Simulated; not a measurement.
## Single-point calculation of Li

The run: single-point calculation of Li (2 atoms in the cell). Method and program: DFT LDA, scalar-relativistic, plane waves, PAW, no spin polarisation.

The structure derives from an entry of the Crystallography Open Database. Figures and captions count atoms from 1; the log counts them from 0 in places.

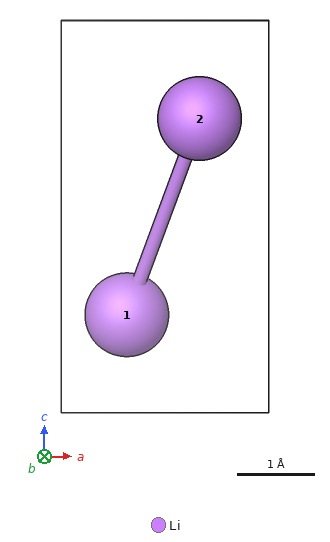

Fig. 1: The structure (ball-and-stick view of the cell of the calculation, along the b axis; atoms are numbered from 1 in the order of the input).

### Input
```yaml
crystal:
  lattice:
    - [3.111, 0.0, 0.0]
    - [-1.5555, 2.6942050312, 0.0]
    - [0.0, 0.0, 5.093]
  atoms:
    - { symbol: Li, position: [0.3160358289, 0.6637992324, 0.249575528] }
    - { symbol: Li, position: [0.6666666667, 0.3333333333, 0.75] }
basis:
  ecutwfc: 420
  fft_grid_basis: typed
kpoints:
  mp_grid: { grid: [12, 12, 8] }
hamiltonian:
  xc: lda
scf:
  occupations: { method: gaussian, width: 0.05 }
output:
  forces: true
  stress: true
  eigenvalues: true
  bader: true
  write_density: true
  volumetric_format: npy
```

Hardware: 1 thread of AMD EPYC (Zen 5), 450 GiB of memory available, shared host.

Run as:
```bash
dft run input.yaml --threads 1 --pin off --max-ram 2560MiB --backend cpu --events-out ev --progress --plain --runs-dir out
```

### The program's output
```
Engine: dft, x86_64-unknown-linux-gnu
Pseudopotentials: kind: paw
Pseudopotential: Li, paw, valence charge 3, recommended cutoff 420 eV (normal), Li.paw
Functional definition: SPW92
  exchange = slater_x
  correlation = pw_c
Crystal: 2 atoms, lattice volume = 42.688 Å³
Basis set: ecut = 420 eV, 833 PW (Γ)
Bands: 7, of which v1, the nominal top of the filled ones, is band 3 counted from 1 (2 counted from 0)
Symmetry: 2 space group operations
Space group: P-1 (ITA 2), of the structure as read, at distance tolerance 3.5e-5 Å
k-points: 580 of 1152
Non-local potential: Li, projectors of the file, l = 0: 3, l = 1: 2, l = 2: 1
PAW form: soft (Blöchl's): semilocal exchange-correlation on the pseudo side does not see the compensation charge
PAW one-centre angular grid: Li, 110 points (default); XC on 64 Gauss nodes
Initial density: superposition of atomic densities (neutral atoms: chi_scale 0, normalization atom), corrected by the library's trained network
Initial wavefunctions: pseudopotential atomic-orbital guess
Functional: x = slater, c = lda
SCF iter   1: F=—  HF=-403.272995 eV  |F-HF|=—  |Δ(HF+E_count)|=         —  Δρ=4.29e-3  dr2=2.15e-3  ethr=1.77e-3  ⟨swp⟩=3.0  Hψ=27577  notcnv=0
preconditioner: auto → none  [metal: Δε(μ)=0.012 eV  Ē_g=6.133 eV  σ=0.050 eV  W_gap=0.13  n_scr=2 (ndim 8)  ℏωp=8.0 eV  f_vac=0.000  D(μ)=1.10/eV (n_scr^D=2)  sad-step TF]
SCF iter   2: F=—  HF=-403.265585 eV  |F-HF|=—  |Δ(HF+E_count)|=   7.41e-3  Δρ=1.90e-3  dr2=4.44e-4  ethr=3.58e-5  ⟨swp⟩=2.0  Hψ=12301  notcnv=0  defer=75
SCF iter   3: F=—  HF=-403.264261 eV  |F-HF|=—  |Δ(HF+E_count)|=   1.32e-3  Δρ=1.31e-4  dr2=3.58e-6  ethr=7.40e-6  ⟨swp⟩=2.0  Hψ=6798  notcnv=0  defer=76
SCF iter   4: F=—  HF=-403.264265 eV  |F-HF|=—  |Δ(HF+E_count)|=   4.31e-6  Δρ=4.50e-6  dr2=9.75e-9  ethr=5.97e-8  ⟨swp⟩=1.8  Hψ=4533  notcnv=0  defer=76
iter 5 did not close the SCF: its close was put off for the readings that it lacked (scf_convergence_deferred on its scf_iter line)
SCF iter   5: F=-403.264265 eV  HF=-403.264265 eV  |F-HF|=1.08e-9  |Δ(HF+E_count)|=   7.10e-9  Δρ=8.04e-7  dr2=1.57e-9  ethr=1.62e-10  ⟨swp⟩=1.8  Hψ=4513  notcnv=0  defer=76
SCF iter   6: F=-403.264265 eV  HF=-403.264265 eV  |F-HF|=2.11e-10  |Δ(HF+E_count)|=  3.90e-10  Δρ=3.68e-7  dr2=3.11e-10  ethr=2.62e-11  ⟨swp⟩=1.6  Hψ=11381  notcnv=0
SCF 1 converged in 6 iterations: F = -403.264265 eV  dr2 = 3.11e-10
  greatest PAW one-centre occupation: 1.000 electrons in one spin orbital (limit 2), on the Li atom at site 1 (counted from 0), in its partial waves of l = 0
```

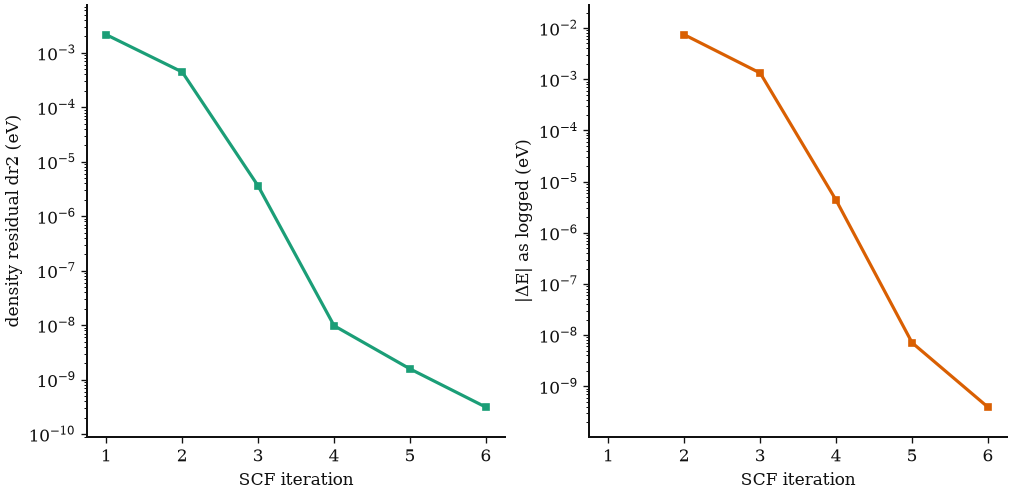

Fig. 2: Convergence of the self-consistent field: density residual dr2 and size of the energy change against the SCF iteration. The residual falls at every step.

```
SCF converged after 6 iterations
Free energy (F): -403.264265 eV
Harris-Foulkes:  -403.264265 eV  (|F-HF|=2.11e-10)
Internal energy: -403.262898 eV  (E = F + TS)
E sigma→0 (E₀):  -403.263582 eV
Entropy (-TS):   -0.001367 eV (-0.684 meV/atom)
Fermi energy:    0.722673 eV
--- Per-component energies (eV) ---
  E_band       = -180.913201
  E_kinetic    = 41.955189
  E_local      = -266.702069  (includes V_loc(G=0)·N_el)
  E_nonlocal   = -66.224781
  E_hartree    = 79.036336
  E_xc         = -19.480227
  E_vxc        = -25.383617  (∫ρ·V_xc dr)
  E_paw        = -36.914396  (= ΣΔE_a)
  E_vpaw       = -22.630591  (= ΣTr[D̂ρ^β])
  E_aug_tail   = 0.000029  (compensation charges beyond the density's cutoff)
  E_ewald      = -134.932978
  E_smearing   = -0.001367  (= −TS)
  E_closure    = 0.000000  (closes the sum)
  Σ components = -403.264265   (vs F -403.264265, Δ=0.00e0)
--- Forces (eV/Å), atoms counted from 1 ---
  atom   1  Li     0.00800754     0.00161879     0.00237283
  atom   2  Li    -0.00800754    -0.00161879    -0.00237283
  max |Σ_I F_I| component: 0.00e0 eV/Å
--- Stress (GPa, compression-positive) ---
       -1.375612       0.048778       0.000332
        0.048778      -1.388777       0.000068
        0.000332       0.000068      -1.596803
  P = ⅓ Tr σ = -1.4537 GPa (-14.537 kbar)
--- Band table (eV; the first three rows and the last of 580) ---
  k-point 0: bands = ["-44.9487", "-44.9324", "-2.6932", "0.7323", "3.5082", "12.5381", "12.6485"]
  k-point 1: bands = ["-44.9480", "-44.9330", "-2.6259", "0.3651", "4.0350", "12.6031", "12.7097"]
  k-point 2: bands = ["-44.9463", "-44.9348", "-2.4241", "-0.3346", "5.2113", "11.9785", "12.7940"]
  k-point 579: bands = ["-44.9296", "-44.9296", "1.4229", "1.4255", "4.0732", "4.0740", "10.1082"]
--- Bader charges: 2 sites ---
  site symbol  charge [e]  shift [e] shared [e]
     0     Li      0.7519     0.0013     0.0000
     1     Li      0.7519     0.0013     0.0000
  maxima off the nuclei: 4, with 1.5038 electrons
  on the straight line to a nucleus their density falls by 1.3e-2 to 2.6e-2 of itself; PAW files or a low cutoff
  can make one that falls by little (a run on other files and one at a higher cutoff tell): if they did, read the shared
  charge, to which what the maxima have on the atom's side is counted
  estimated error of the sums over rays = 5.1e-4 e
```

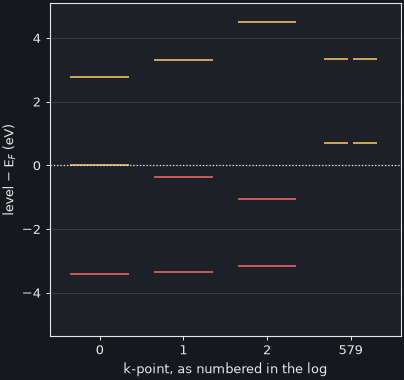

Fig. 3: Kohn–Sham levels near the Fermi level (dotted) at the few k-points that the log prints; levels within 0.02 eV of each other stand side by side. The system is metallic on the full mesh.

### Summary

```tsv
quantity	value
outcome	converged
space group (tolerance 0.01 Å)	P2₁/m (11)
electrons treated	6
free energy	−403.2643 eV
Fermi energy	0.723 eV
gap on the k-point mesh	none (metallic)
pressure	−1.45 GPa
largest force (length of the vector)	0.009 eV/Å
wall time	38 s
peak memory	0.51 GiB
```
